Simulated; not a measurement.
# Phonon-limited resistivity of BaSn5 (P6/mmm), part 2 of 3

Aim: how strongly do electrons couple to phonons in BaSn5 (P6/mmm), and what resistivity does that give?

DFT PBEsol, scalar-relativistic, plane waves, PAW.

So far. Step 2 (Relaxation): The largest force is now 0.0012 eV/Å and the largest stress component 0.017 GPa. Step 3 (Tight relaxation): The largest force is now 1.2e-5 eV/Å and the largest stress component 1.4e-4 GPa, small enough for phonons. The relaxed cell has a = 5.356, c = 7.028 Å (conventional setting).

## Step 4: Coupling and resistivity: q 3×3×1, k 6×6×4, scattering 8×8×8

Phonons, couplings and the Boltzmann equation in one run.

Contents of input.yaml:

```yaml
crystal:
  lattice:
    - [5.3562471968, 0.0, 0.0]
    - [-2.6781235984, 4.6386461414, 0.0]
    - [0.0, 0.0, 7.028100234]
  atoms:
    - { symbol: Ba, position: [0.0, 0.0, 0.5] }
    - { symbol: Sn, position: [0.6666666667, 0.3333333333, 0.7916892493] }
    - { symbol: Sn, position: [0.0, 0.0, 0.0] }
    - { symbol: Sn, position: [0.6666666667, 0.3333333333, 0.2083107507] }
    - { symbol: Sn, position: [0.3333333333, 0.6666666667, 0.2083107507] }
    - { symbol: Sn, position: [0.3333333333, 0.6666666667, 0.7916892493] }
kpoints:
  mp_grid: { grid: [6, 6, 4] }
hamiltonian:
  xc: pbesol
scf:
  occupations: { method: methfessel_paxton, width: 0.2 }
output:
  eigenvalues: true
phonons:
  method: dfpt
  qmesh: [3, 3, 1]
  temperatures: { t_max: 1000, t_step: 50 }
  qpath:
    path:
      - [[0.0, 0.0, 0.0], [0.5, 0.0, 0.0], [0.33333333, 0.33333333, 0.0], [0.0, 0.0, 0.0], [0.0, 0.0, 0.5], [0.5, 0.0, 0.5], [0.33333333, 0.33333333, 0.5], [0.0, 0.0, 0.5]]
      - [[0.5, 0.0, 0.5], [0.5, 0.0, 0.0]]
    npoints: 6
  electrical_resistivity:
    mesh: [8, 8, 8]
    temperatures: [20.0, 50.0, 80.0, 100.0, 150.0, 200.0, 273.0, 300.0, 400.0, 500.0, 600.0, 800.0]
  superconductivity: { mesh: [8, 8, 8] }
```

Started as:

```bash
$ dft run input.yaml --threads 16 --pin off --max-ram 61440MiB --backend cuda --events-out ev --progress --plain --runs-dir out
```

Numbers of over 12 decimals in the logs are rounded to 6 here.

What it wrote:

```text
[...]
Crystal: 6 atoms, lattice volume = 174.618 Å³
Basis set: ecut = 420 eV, 3425 PW (Γ), exchange–correlation on 72×72×96 points (8 copies of the dense FFT grid, shifted against one another)
Bands: 48, of which v1, the nominal top of the filled ones, is band 40 counted from 1 (39 counted from 0)
Symmetry: 24 space group operations
k-points: 21 of 144
[...]
SCF iter   1: F=—  HF=-35613.660687 eV  |F-HF|=—  |Δ(HF+E_count)|=         —  Δρ=3.23e-3  dr2=2.30e-2  ethr=1.77e-3  ⟨swp⟩=9.3  Hψ=4990  notcnv=0
[...]
SCF iter   2: F=—  HF=-35613.654426 eV  |F-HF|=—  |Δ(HF+E_count)|=   6.26e-3  S|Δr|=    0.00e0  Δρ=1.68e-3  dr2=7.47e-3  ethr=2.88e-5  ⟨swp⟩=2.3  Hψ=2030  notcnv=0
[...]
SCF iter  11: F=-35613.653197 eV  HF=-35613.653197 eV  |F-HF|=1.46e-11  |Δ(HF+E_count)|=  7.28e-12  S|Δr|=    0.00e0  Δρ=2.37e-8  dr2=1.95e-12  ethr=1.00e-12  ⟨swp⟩=7.3  Hψ=5036  notcnv=0
SCF 1 converged in 11 iterations: F = -35613.653197 eV  dr2 = 1.95e-12
[...]
phonons: the bands overlap, so this run is a metal and interpolates without the dipole-dipole term. If the crystal is really an insulator or semiconductor, its LO-TO splitting is missing
[...]
NSCF: frozen V_eff on 21 k-points, pencils in batches of 32, up to order 192
[...]
NSCF: frozen V_eff on 21 k-points
[...]
DFPT response loops at q = (0, 0, 0) (fractional): preconditioner auto → Kerker (q_TF=auto, 2.395 Å⁻¹) (partly filled bands, converged f_vac=0.000); β = 1.00, the filter's whole step (`scf.mixing.beta` (0.50) is not read by the response loops under this deck's `scf.mixing.preconditioner`; to damp them name `kerker` or `kerker_dos`, under which they read `scf.mixing.beta`, and type it under 1.00, their step now; both keys bind the ground state too); Anderson in place of MSR1; while a model of the screening serves, it and β = 1 on shorter waves in the place of filter and β
[...]
SCF iter   1: F=—  HF=-35613.660687 eV  |F-HF|=—  |Δ(HF+E_count)|=         —  Δρ=3.23e-3  dr2=2.30e-2  ethr=1.77e-3  ⟨swp⟩=9.3  Hψ=4990  notcnv=0
[...]
SCF 2 converged in 11 iterations: F = -35613.653197 eV  dr2 = 1.94e-12
[...]
SCF converged after 11 iterations
[...]
Hall coefficient in a weak field at 50 K (a third of the trace): 1.768e-10 m³/C (how far it moves between the two finest meshes is not known); by each state's relaxation time: 1.788e-10 m³/C; by a constant relaxation time: 8.606e-11 m³/C
  mean free path at 80 K (of a tensor a third of its trace): 19.3 nm by what each carries, 17.4 by the Fermi surface alone
[...]
the resistivity times a path that all electrons share, by the Fermi surface of the deck's mesh alone (a third of the trace): 1.368e-15 Ω·m²
  not converged in the mesh (λ; λ_tr; the resistivity at 20 K by 45.35 %; the resistivity at 50 K by 51.12 %; the resistivity at 80 K by 50.92 %; the resistivity at 100 K by 50.90 %; the resistivity at 150 K by 51.11 %; the resistivity at 200 K by 51.18 %; the resistivity at 273 K by 51.11 %; the resistivity at 300 K by 51.08 %; the resistivity at 400 K by 50.95 %; the resistivity at 500 K by 50.83 %; the resistivity [...]
  vibrations of 9 cells: unjudged by the run; compare a larger repeat
  the changes of the potential over all sites missed a rigid shift's by 0.00 % (the site terms' by 0.16 %)
  between the force constants' wavevectors the phonons are obtained by Fourier interpolation alone: along a vector of fewer than three repeats the shortest translation of the supercell is 7.028 Å, and under 7.500 Å the phonon self-energy is left out by default: enlarge phonons.supercell (under dfpt, phonons.qmesh)
--- Superconductivity: potentials and phonons of a 3×3×1 supercell ---
           mesh         λ    ħω_log (meV)  μ* declared at (meV)
          8×8×8    1.0597           6.272                8.190
          4×4×4    0.8550           6.450                8.071
  λ by the species' shares of the modes' patterns: Ba 0.1574, Sn 0.9023
  with the Fermi level up to 17.0 meV (the hardest mode) off, states and modes as they are: density of states 1.4533 to 2.7096 /eV of one spin and cell, λ 1.0279 to 1.4868
  transition temperature on the deck's mesh (K), isotropic and anisotropic, restricted to the Fermi surface (FSR) and over the full bandwidth (FBW), and the last with the density of states resolved in a narrower window:
        μ*   McMillan   Allen–Dynes      iso. FSR      iso. FBW    aniso. FSR    aniso. FBW  narrow window
      0.08      6.019         6.535         6.237         6.363         6.461         6.537          6.538
      0.10      5.525         5.953         5.593         5.698         5.827         5.888          5.888
      0.12      5.038         5.393         4.982         5.070         5.226         5.274          5.274
      0.13      4.798         5.121         4.690         4.769         4.938         4.980          4.980
      0.14      4.560         4.854         4.406         4.478         4.658         4.695          4.696
      0.16      4.094         4.336         3.866         3.923         4.125         4.153          4.154
      0.20      3.203         3.366         2.894         2.932         3.165         3.181          3.181
  isotope coefficients −∂ln Tc/∂ln M under μ* = 0.13, the force constants as they are, of the isotropic transitions restricted to the Fermi surface and over the full bandwidth: Ba 0.040 and 0.041, Sn 0.408 and 0.417
  gaps at the Fermi level over the full bandwidth under μ* = 0.1, 1.472 K: 0.581 to 1.280 meV
[...]
not converged in the mesh (λ, the transition temperature): between neighbouring meshes, the two finest first, λ moves by 19.32 % and the anisotropic transition temperature over the full bandwidth at μ* = 0.13 by 27.52 %; converged means that the two finest part by at most 2.00 % and 5.00 %
  vibrations of 9 cells: unjudged by the run; compare a larger repeat
[...]
```

It took 20 s on 1 × NVIDIA GB200 with 16 threads of Arm Neoverse V2, shared host; peak memory 3.2 GiB; 2.4 min of CPU time.

Numbers from this step:

```
zero-point energy                                                              : 0.08795 eV/cell
share of imaginary modes in the plain interpolation between solved wavevectors : 0
highest frequency, solved or plainly interpolated                              : 136.8 cm⁻¹
mean sound speed                                                               : 1.359 km/s
Debye temperature elastic                                                      : 132 K
Debye temperature (second moment)                                              : 160 K
resistivity at 300 K                                                           : 34.64 μΩ cm, mean of the axes
coupling constant λ                                                            : 1.06
density of states at the Fermi level                                           : 1.505 states/eV a spin and cell
log mean phonon energy ħω_log                                                  : 6.272 meV
transport coupling constant λ_tr                                               : 1.028, 1.028, 0.9701 (xx, yy, zz)
Drude plasma energy                                                            : 7.794, 7.794, 4.218 eV (xx, yy, zz)
resistivity times mean free path                                               : 8.796, 8.796, 23.44 × 10⁻¹⁶ Ω m² (xx, yy, zz)
second-moment phonon energy ħω₂                                                : 8.19 meV
```

Phonon-limited, linearised Boltzmann equation on a 8x8x8 mesh. Resistivity against temperature; values in μΩ cm:

```tsv
temperature (K)	along x	along z
20	0.430	1.44
50	2.5	8.52
80	4.69	15.9
100	6.10	20.7
150	9.52	32.2
200	12.9	43.2
273	17.8	59.0
300	19.6	64.8
400	26.3	86.0
500	33.1	107
600	40.0	128
800	53.9	170
```

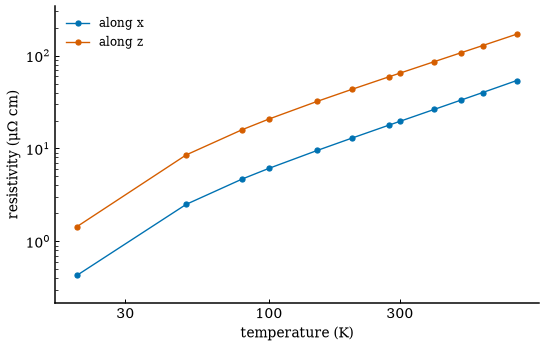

Resistivity, plotted against temperature.

By its own test the run is not converged in the mesh. λ = 1.06 and 34.6 μΩ cm at 300 K. The run's own test puts 51 % between its two finest meshes on the component of the resistivity at 300 K that moves most, so it is not converged. By the run's own test λ moves by 19 % between its two finest scattering meshes.

[end of part 2 of 3]

[Logs are printed without paths, hosts, clocks, repeated set-up lines and the standing remarks that a program may print on its own settings, such as how far it seeks lower states.]

[Hosts, paths, dates, database ids (printed as entryN), source tags and the programs' standing remarks are cut or masked in the printed files.]
